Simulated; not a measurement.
**BH6NOSi: inputs that go wrong**

3 inputs were typed for BH6NOSi. Each is run as it stands; the log then has to tell whether the result can be used.

Method: the settings change from run to run; program: unnamed code, Gaussian basis.

### Step 1. The molecule

The geometry comes from an earlier relaxation with PBE0-D4 in a triple-zeta def2 set; it is a stationary point, not always the lowest conformer.

SMILES `BN[SiH2]O`, 10 atoms, charge 0, spin multiplicity 1.

Atoms are counted from 1 here; the program's logs count them from 0.

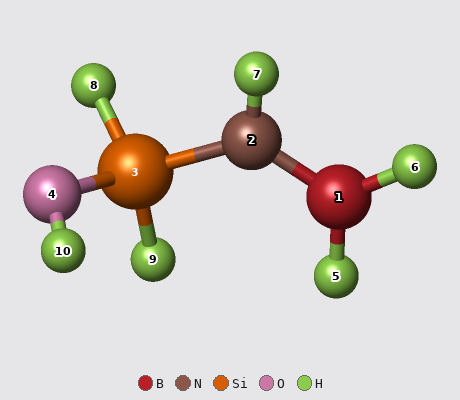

The geometry (boron red, nitrogen brown, silicon orange, oxygen pink, hydrogen green); atoms are numbered from 1 in the order of the file.

Coordinates:

```
B    -0.1764    1.7338    0.0703
N    -0.0739    0.4662    0.6559
Si   -0.2851   -1.0644   -0.1449
O     1.1121   -1.9204   -0.2581
H    -0.4292    1.8118   -1.0982
H    -0.0081    2.7146    0.7369
H     0.1468    0.4367    1.6426
H    -1.1692   -1.9317    0.6644
H    -0.8530   -0.7443   -1.4751
H     1.8191   -1.5536   -0.7912
```

### Step 2. Try 1

Input file in.yaml:

```yaml
crystal:
  periodic: [false, false, false]
  atoms:
    - {symbol: B, position_ang: [-0.176364, 1.733788, 0.070324]}
    - {symbol: N, position_ang: [-0.073891, 0.466163, 0.655923]}
    - {symbol: Si, position_ang: [-0.285050, -1.064414, -0.144897]}
    - {symbol: O, position_ang: [1.112112, -1.920364, -0.258079]}
    - {symbol: H, position_ang: [-0.429192, 1.811769, -1.098167]}
    - {symbol: H, position_ang: [-0.008079, 2.714632, 0.736930]}
    - {symbol: H, position_ang: [0.146844, 0.436731, 1.642625]}
    - {symbol: H, position_ang: [-1.169194, -1.931715, 0.664386]}
    - {symbol: H, position_ang: [-0.852957, -0.744276, -1.475059]}
    - {symbol: H, position_ang: [1.819072, -1.553615, -0.791187]}
basis:
  gaussian: {orbitals: STO-3G, final_grid: {core_spheres: 1, valence_spheres: 1, degree: 5}}
hamiltonian: {xc: {name: r2SCAN}}
```

Run with:

```sh
$ dft run in.yaml --threads 2 --pin off --events-out ev --progress --plain --max-ram 4352MiB
```

Standard output:

```text
Functional definition: r2SCAN
  name "r2SCAN"
  cite "Furness, Kaplan, Ning, Perdew & Sun, J. Phys. Chem. Lett. 11, 8208 (2020) doi:10.1021/acs.jpclett.0c02405"
  cite "Furness, Kaplan, Ning, Perdew & Sun, J. Phys. Chem. Lett. 11, 9248 (2020) doi:10.1021/acs.jpclett.0c03077"
  parent r2scan
  parameter k0 = 0.174
  parameter k1 = 0.065
  parameter a1 = 4.9479
  exchange = r2scan_x(k0 = k0, k1 = k1, a1 = a1)
  correlation = r2scan_c
384 factors; integrals over basis functions are off by at most 3.8e-5 eV
mean field evaluation 1: about -12037.6448 eV, gradient 2.5e1 eV
mean field evaluation 2: about -12037.1411 eV, gradient 2.9e1 eV
mean field evaluation 4: about -12039.6697 eV, gradient 7.7e-1 eV
mean field evaluation 8: about -11995.6474 eV, gradient 1.0e1 eV
mean field -11996.05124968 eV, -440.8467522101 hartree, gradient 3.1e-5 eV, S^2 0.000000; 0 other end points of the search recorded, 0 dependent functions left out
reference -11996.05125005 eV, -440.8467522239 hartree; 20, 20 occupied and 10, 10 virtual orbitals, 384 factors
Total energy: -11996.05125005 eV, -440.8467522239 hartree
```

It took 0.4 s on 2 threads of Arm Neoverse V2, shared host.

What is wrong: The run converged, but a converged run isn't a right one. The integration grid is far too coarse. Its energy carries the error of the grid. Cure: drop final_grid and take the default grid.

### Step 3. Try 2

Input file in.yaml:

```yaml
crystal:
  periodic: [false, false, false]
  atoms:
    - {symbol: B, position_ang: [-0.176364, 1.733788, 0.070324]}
    - {symbol: N, position_ang: [-0.073891, 0.466163, 0.655923]}
    - {symbol: Si, position_ang: [-0.285050, -1.064414, -0.144897]}
    - {symbol: O, position_ang: [1.112112, -1.920364, -0.258079]}
    - {symbol: H, position_ang: [-0.429192, 1.811769, -1.098167]}
    - {symbol: H, position_ang: [-0.008079, 2.714632, 0.736930]}
    - {symbol: H, position_ang: [0.146844, 0.436731, 1.642625]}
    - {symbol: H, position_ang: [-1.169194, -1.931715, 0.664386]}
    - {symbol: H, position_ang: [-0.852957, -0.744276, -1.475059]}
    - {symbol: H, position_ang: [1.819072, -1.553615, -0.791187]}
basis:
  gaussian: {orbitals: ANO-RCC-VTZP}
magnetization: {spin_polarized: true, initial_magnetization: 0}
hamiltonian: {xc: {name: HF}}
correlation: {method: mp2, frozen_orbitals: {B: 9}}
```

Same command.

Standard output:

```text
Functional definition: HF
  name "HF"
  cite "Fock, Z. Phys. 61, 126 (1930) doi:10.1007/BF01340294"
  parent pbe
  exchange = exact_x
  correlation = 0
Error: "frozen_orbitals" has no count for N
```

Run time: 0.05 s. Hardware: 2 threads of Arm Neoverse V2, shared host.

Diagnosis: Refused before any calculation. Frozen orbitals are typed for one element alone, and the program wants a count for each. Fix: leave frozen_orbitals out, or give every element a count that its core really has.

### Step 4. Try 3

Input file in.yaml:

```yaml
crystal:
  periodic: [false, false, false]
  atoms:
    - {symbol: B, position_ang: [-0.172346, 1.739413, -0.082477]}
    - {symbol: N, position_ang: [-0.052540, 0.510293, 0.617901]}
    - {symbol: Si, position_ang: [-0.355057, -1.182451, -0.099135]}
    - {symbol: O, position_ang: [1.203133, -1.868909, -0.138220]}
    - {symbol: H, position_ang: [-0.512896, 1.882830, -1.153667]}
    - {symbol: H, position_ang: [0.079137, 2.459126, 0.676692]}
    - {symbol: H, position_ang: [-0.029779, 0.514859, 1.540938]}
    - {symbol: H, position_ang: [-0.998069, -1.841881, 0.770627]}
    - {symbol: H, position_ang: [-0.810238, -0.689738, -1.474094]}
    - {symbol: H, position_ang: [1.755390, -1.429194, -0.684182]}
basis:
  gaussian: {orbitals: aug-pcseg-2, fitting: {mean_field: def2-universal-jkfit}}
hamiltonian: {xc: {name: r2SCANh}}
scf: {lower_state_search: light}
relax: {f_tol: 0.001, max_steps: 3}
```

The command is unchanged.

Standard output:

```text
Functional definition: r2SCANh
  name "r2SCANh"
  cite "Bursch, Neugebauer, Ehlert & Grimme, J. Chem. Phys. 156, 134105 (2022) doi:10.1063/5.0086040"
  cite "Furness, Kaplan, Ning, Perdew & Sun, J. Phys. Chem. Lett. 11, 8208 (2020) doi:10.1021/acs.jpclett.0c02405"
  cite "Furness, Kaplan, Ning, Perdew & Sun, J. Phys. Chem. Lett. 11, 9248 (2020) doi:10.1021/acs.jpclett.0c03077"
  parent r2scan
  parameter a = 0.1
  parameter k0 = 0.174
  parameter k1 = 0.065
  parameter a1 = 4.9479
  exchange = (1 - a)*r2scan_x(k0 = k0, k1 = k1, a1 = a1) + a*exact_x
  correlation = r2scan_c
465 factors; integrals over basis functions are off by at most 1.2e0 eV
mean field evaluation 1: about -12176.1942 eV, gradient 8.2e1 eV
mean field evaluation 2: about -12148.0894 eV, gradient 1.3e2 eV
mean field evaluation 4: about -12188.3281 eV, gradient 6.0e0 eV
mean field evaluation 8: about -12188.4223 eV, gradient 1.8e-1 eV
mean field -12188.42234569 eV, -447.9162595947 hartree, gradient 6.7e-5 eV, S^2 0.000000; 0 other end points of the search recorded, 0 dependent functions left out
the calculation of the forces begins
reference -12188.42236640 eV, -447.9162603557 hartree; 20, 20 occupied and 306, 306 virtual orbitals, 465 factors
relax step   1: F+E_penalty+E_count = -12188.42234569 eV  Δ(F+E_penalty+E_count) = +0.000e0 eV  max|allowed force component| = 6.817e0 eV/Å  Δτ_max = 0.0000 Å  (26 SCF iters, accepted)
these checks for a lower state are left out or cut short: starts, cluster_reference, orbital_swaps, neighbouring_geometries, increment
465 factors; integrals over basis functions are off by at most 1.2e0 eV
mean field evaluation 16: about -12189.3689 eV, gradient 1.7e1 eV
mean field -12190.04440334 eV, -447.9758691138 hartree, gradient 2.3e-5 eV, S^2 0.000000; 0 other end points of the search recorded, 0 dependent functions left out
the calculation of the forces begins
reference -12190.04442421 eV, -447.9758698809 hartree; 20, 20 occupied and 306, 306 virtual orbitals, 465 factors
relax step   2: F+E_penalty+E_count = -12190.04440334 eV  Δ(F+E_penalty+E_count) = -1.622e0 eV  max|allowed force component| = 2.276e0 eV/Å  Δτ_max = 0.1976 Å  (33 SCF iters, accepted)
these checks for a lower state are left out or cut short: starts, cluster_reference, orbital_swaps, neighbouring_geometries, increment
465 factors; integrals over basis functions are off by at most 1.2e0 eV
mean field -12190.08866994 eV, -447.9774958815 hartree, gradient 1.3e-5 eV, S^2 0.000000; 0 other end points of the search recorded, 0 dependent functions left out
the calculation of the forces begins
reference -12190.08869105 eV, -447.9774966571 hartree; 20, 20 occupied and 306, 306 virtual orbitals, 465 factors
relax step   3: F+E_penalty+E_count = -12190.08866994 eV  Δ(F+E_penalty+E_count) = -4.427e-2 eV  max|allowed force component| = 2.050e0 eV/Å  Δτ_max = 0.1871 Å  (34 SCF iters, accepted)
Error: geometry relaxation did not converge after 3 steps: max|allowed force component| = 2.05e0 eV/Å (threshold 1.0e-3). Raise `relax.max_steps` over both its present limit and 3, loosen `relax.f_tol`, or start from a geometry closer to equilibrium. Where this run's directory can be resumed (`checkpoint.write`), a resume goes on for up to `relax.max_steps` more
```

It took 26 s on 2 threads of Arm Neoverse V2, shared host; peak memory 0.54 GiB.

**Diagnosis.** The run did not converge. The relaxation is allowed too few steps for its threshold. The start was also shaken off the relaxed geometry, so there is far to go. Cure: raise relax.max_steps.

### Step 5. Summary

```csv
try,level,ended,cause,time
1,r2SCAN/STO-3G,converged,the integration grid is far too coarse,0.4 s
2,MP2/ANO-RCC-VTZP,refused,"frozen orbitals are typed for one element alone, and the program wants a count for each",0.05 s
3,r2SCANh/aug-pcseg-2,not converged,the relaxation is allowed too few steps for its threshold,26 s
```

In words: 1 converged, 1 refused, 1 not converged. A refusal costs next to no computing time. The dangerous case is the input that converges on a wrong geometry, charge, spin, basis or grid: often only a look at the input shows it.
